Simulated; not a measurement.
Single-point calculation, with input and output: Rh

Rh (2 atoms in the cell), computed with DFT, LDA, dispersion d4, plane waves, PAW, no spin polarisation.

The structure derives from a Materials Project entry.

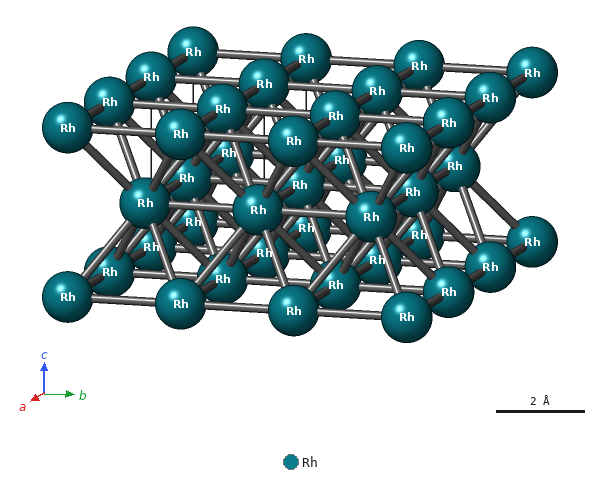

The structure (ball-and-stick view of the reduced cell, repeated 3 × 3 × 1, seen slightly off an axis). Near neighbours in the crystal (not all of them lie inside the picture): Rh has 12 Rh at 2.67 to 2.81 Å.

## The input
```yaml
crystal:
  lattice:
    - [3.9749643228, 0.0, 8.7976e-06]
    - [0.0, 3.9749643228, 0.0]
    - [-1.9874782834, 0.0, 1.7771621757]
  atoms:
    - { symbol: Rh, position: [0.0, 0.0, 0.0] }
    - { symbol: Rh, position: [0.5, 0.5, 0.0] }
basis:
  ecutwfc: 420
kpoints:
  mp_grid: { grid: [9, 9, 19], shift: [0.5, 0.5, 0.5] }
hamiltonian:
  xc: lda
  dispersion: d4
scf:
  occupations: { method: gaussian, width: 0.1 }
output:
  forces: true
  eigenvalues: true
  stress: true
accuracy: high
```

Command:
```bash
dft run input.yaml --threads 4 --pin off --max-ram 8192MiB --backend cpu --events-out ev --progress --plain --runs-dir out
```

## The program's output
```
Warning: crystal.lattice misses the space group found at crystal.symmetry.tolerance 1.0e-5 in a digit that the deck types, which is why this is a warning: making the lattice exact moves one of its numbers by a whole unit of that number's last typed decimal, or more. The operation that it misses by the most changes a squared length by the fraction 8.79e-6. The run uses the lattice that is a stretch of the typed one, with no rotation, onto the one that keeps every operation to a double's rounding (on a very oblique basis the stretch itself rounds by more); the deck's lattice vector that moved farthest moved by 8.74e-6 Å. To run the lattice as typed, set crystal.symmetry.tolerance under 8.79e-6, the least fraction by which an operation that the lattice misses changes a squared length (the same key also sets how far an atom may lie from its image, so lowering it can lose operations that the atoms keep only within it), or set crystal.symmetry.detect: false (a key that needs symmetry detection or time reversal refuses this as the deck is read). crystal.lattice made exact, in Å and degrees: [[3.9749643228097353, 1.939722814845687e-21, 6.186505385891466e-8], [1.9397228148597057e-21, 3.9749643228, -6.3339824997258534e-27], [-1.987482189064111, -9.698623468770377e-22, 1.7771665435717041]]. Pasted over the deck's crystal.lattice, beside positions in fractional coordinates, it runs the same cell (given as lengths and angles, that cell in the form's own orientation, a rigid turn of the misfit's size from the one run here, for which a checkpoint.post_process_only pass over this run's state can be refused: where this run relaxes nothing, give such a pass this deck's own crystal.lattice, as typed; behind a relaxation, as crystal.lattice, the state's own cell, identity.cell in its checkpoint.json), and a matrix so pasted ends this notice, except on a very skew basis of the lattice, where the rounding of the pasted numbers themselves can read as a misfit: the cell is then moved again, and that move is told again. The lattice as run is in this notice's lattice.as_run_ang field (Run.prep()["deck_notices"] in Python, the deck_notice line of an events file, deck_notices of dft run --dry-run=json, or deck_notices in record.json in the deck's checkpoint.write directory).
Warning: crystal.symmetry: narrowed to the stabiliser of the k-point mesh — unitary ops 16 → 8; excluded 8 operations that carry a point of the 9×9×19 mesh (shift [0.5, 0.5, 0.5]) off the mesh (the run samples exactly the mesh kpoints.mp_grid names, as under crystal.symmetry.detect: false, and its converged state has the mesh's symmetry, not the crystal's; ε∞, the Born charges and the force constants of a linear response (`dielectric:` by the response, `phonons.method: dfpt`) are averaged over those of the crystal's operations that the state keeps within a tolerance, where `mesh_tensors`, `unaveraged_element` or `gamma_mean_max_change_ev_ang2` stands beside them; a row that `dielectric.field_direction` solves alone is averaged likewise, with nothing beside; a Γ-centred mesh of equal divisions is mapped onto itself by every operation and keeps the whole group, as does a half-shifted one under kpoints.further_shifts: images)
Warning: the engine holds no damping parameters fitted to this dispersion correction and functional, so the run takes those fitted to pbe (hamiltonian.dispersion, under Limitations)
Engine: dft, aarch64-unknown-linux-gnu
Pseudopotentials: kind: paw
Pseudopotential: Rh, paw, valence charge 17, recommended cutoff 420 eV (normal), Rh.paw
Functional definition: SPW92
  exchange = slater_x
  correlation = pw_c
Crystal: 2 atoms, lattice volume = 28.080 Å³
Basis set: ecut = 420 eV, 535 PW (Γ)
Bands: 21, of which v1, the nominal top of the filled ones, is band 17 counted from 1 (16 counted from 0)
Symmetry: 8 space group operations
k-points: 430 of 1539
Non-local potential: Rh, projectors of the file, l = 0: 3, l = 1: 2, l = 2: 2, l = 3: 1
PAW form: soft (Blöchl's): semilocal exchange-correlation on the pseudo side does not see the compensation charge
PAW frozen core: Rh, regenerated for the run's functional, and the local potential with it (the file was generated under x = pbe(κ = 0.804, μ = 0.2195149727645171), c = pbe(β = 0.06672455060314922))
PAW one-centre angular grid: Rh, 590 points (default); XC on 64 Gauss nodes
Initial density: superposition of atomic densities (neutral atoms: chi_scale 0, normalization atom), corrected by the library's trained network
Initial wavefunctions: pseudopotential atomic-orbital guess
Functional: x = slater, c = lda
SCF iter   1: F=—  HF=-12558.725986 eV  |F-HF|=—  |Δ(HF+E_count)|=         —  Δρ=1.21e-2  dr2=2.50e-2  ethr=1.77e-3  ⟨swp⟩=4.8  Hψ=35051  notcnv=0
preconditioner: auto → none  [metal: Δε(μ)=0.007 eV  Ē_g=7.348 eV  σ=0.100 eV  W_gap=0.04  n_scr=6 (ndim 8)  ℏωp=29.7 eV  f_vac=0.000  D(μ)=2.67/eV (n_scr^D=36)  sad-step TF]
SCF iter   2: F=—  HF=-12558.722122 eV  |F-HF|=—  |Δ(HF+E_count)|=   3.86e-3  Δρ=6.33e-3  dr2=6.46e-3  ethr=7.35e-5  ⟨swp⟩=1.9  Hψ=15896  notcnv=0
SCF iter   3: F=—  HF=-12558.719787 eV  |F-HF|=—  |Δ(HF+E_count)|=   2.33e-3  Δρ=2.55e-4  dr2=4.49e-6  ethr=1.90e-5  ⟨swp⟩=2.0  Hψ=12634  notcnv=0
SCF iter   4: F=—  HF=-12558.719794 eV  |F-HF|=—  |Δ(HF+E_count)|=   6.35e-6  Δρ=8.23e-5  dr2=6.07e-7  ethr=1.32e-8  ⟨swp⟩=2.2  Hψ=15652  notcnv=0
iter 5 did not close the SCF: its close was put off for the readings that it lacked (scf_convergence_deferred on its scf_iter line)
SCF iter   5: F=-12558.719794 eV  HF=-12558.719794 eV  |F-HF|=1.33e-8  |Δ(HF+E_count)|=   4.29e-8  Δρ=1.97e-5  dr2=2.81e-8  ethr=1.79e-9  ⟨swp⟩=2.2  Hψ=16420  notcnv=0
iter 6 met the thresholds in force, and the SCF goes on for the forces or the stress (scf.convergence.dr2_threshold)
SCF iter   6: F=-12558.719794 eV  HF=-12558.719794 eV  |F-HF|=1.42e-9  |Δ(HF+E_count)|=   7.35e-9  Δρ=3.75e-6  dr2=2.12e-9  ethr=8.27e-11  ⟨swp⟩=2.1  Hψ=31560  notcnv=0
SCF iter   7: F=-12558.719794 eV  HF=-12558.719794 eV  |F-HF|=1.46e-11  |Δ(HF+E_count)|=  4.20e-10  Δρ=4.69e-7  dr2=2.90e-11  ethr=1.00e-12  ⟨swp⟩=3.1  Hψ=40239  notcnv=0
SCF 1 converged in 7 iterations: F = -12558.719794 eV  dr2 = 2.90e-11
  greatest PAW one-centre occupation: 1.000 electrons in one spin orbital (limit 2), on the Rh atom at site 1 (counted from 0), in its partial waves of l = 0
SCF converged after 7 iterations
Free energy (F): -12558.719794 eV
Harris-Foulkes:  -12558.719794 eV  (|F-HF|=1.46e-11)
Internal energy: -12558.706284 eV  (E = F + TS)
E sigma→0 (E₀):  -12558.713039 eV
Entropy (-TS):   -0.013510 eV (-6.755 meV/atom)
Fermi energy:    21.453360 eV
--- Per-component energies (eV) ---
  E_band       = -197.265749
  E_kinetic    = 1145.437534
  E_local      = -3188.766742  (includes V_loc(G=0)·N_el)
  E_nonlocal   = 720.846373
  E_hartree    = 1114.420158
  E_xc         = -440.606408
  E_vxc        = -555.496910  (∫ρ·V_xc dr)
  E_paw        = -6927.685056  (= ΣΔE_a)
  E_vpaw       = -548.128170  (= ΣTr[D̂ρ^β])
  E_aug_tail   = 0.001533  (compensation charges beyond the density's cutoff)
  E_ewald      = -4981.941110
  E_disp       = -1.657532  (pairwise vdW)
  E_core_change = 1.244964  (= ΣΔE_core)
  E_smearing   = -0.013510  (= −TS)
  E_closure    = 0.000000  (closes the sum)
  Σ components = -12558.719794   (vs F -12558.719794, Δ=0.00e0)
--- Forces (eV/Å), atoms counted from 1 ---
  atom   1  Rh     0.00000000     0.00000000     0.00000000
  atom   2  Rh    -0.00000000    -0.00000000     0.00000000
  max |Σ_I F_I| component: 1.10e-29 eV/Å
--- Stress (GPa, compression-positive) ---
      -30.666592      -0.000000       0.003564
       -0.000000     -30.704133       0.000000
        0.003564       0.000000      -8.644780
  P = ⅓ Tr σ = -23.3385 GPa (-233.385 kbar)
--- Band table (eV; the first three rows and the last of 430) ---
  k-point 0: bands = ["-57.1715", "-57.0522", "-25.3806", "-24.9764", "-24.8998", "-24.7747", "-24.7601", "-24.7101", "13.8227", "15.5160", "15.9502", "18.2233", "18.2744", "19.1542", "19.8327", "20.9809", "21.3881", "21.7447", "22.1107", "25.0163", "32.4970"]
  k-point 1: bands = ["-57.1582", "-57.0520", "-25.3423", "-24.9904", "-24.9306", "-24.8219", "-24.7873", "-24.7473", "14.3124", "15.8561", "16.2205", "18.3662", "18.4634", "18.8675", "20.0126", "20.3579", "20.7541", "21.4699", "21.9217", "26.5331", "32.2662"]
  k-point 2: bands = ["-57.1380", "-57.0518", "-25.2836", "-25.0285", "-24.9588", "-24.8975", "-24.8290", "-24.7988", "15.0411", "16.3268", "16.6642", "18.1570", "18.7798", "18.9115", "19.2677", "20.2926", "20.4604", "21.0584", "21.8893", "28.1023", "31.8603"]
  k-point 429: bands = ["-57.0722", "-57.0722", "-25.4241", "-25.4241", "-24.8991", "-24.8991", "-24.7541", "-24.7541", "15.4695", "15.4695", "17.8077", "17.8077", "19.0943", "19.0943", "21.7054", "21.7054", "22.2135", "22.2135", "22.3549", "22.3549", "29.8890"]
```

## Results in brief

```csv
quantity,value
outcome,converged
space group (tolerance 0.01 Å),I4/mmm (139)
electrons treated,34
free energy,−12558.7198 eV
Fermi energy,21.453 eV
gap on the k-point mesh,none (metallic)
pressure,−23.34 GPa
largest force (length of the vector),under 0.001 eV/Å
hardware,"4 threads of Arm Neoverse V1, 24 GiB of memory available, shared host"
wall time,4.9 s (CPU time 17 s)
peak memory,0.47 GiB
```

## Notes

Settings chosen away from the usual ones: accuracy set to high; kpoints.mp_grid.shift set to [0.5, 0.5, 0.5]; hamiltonian.dispersion set to d4. Notes on the run: the structure was made exactly symmetric; the k-point mesh lowers the symmetry that the run can use; the dispersion correction has no parameters fitted for this combination and takes those fitted for PBE.
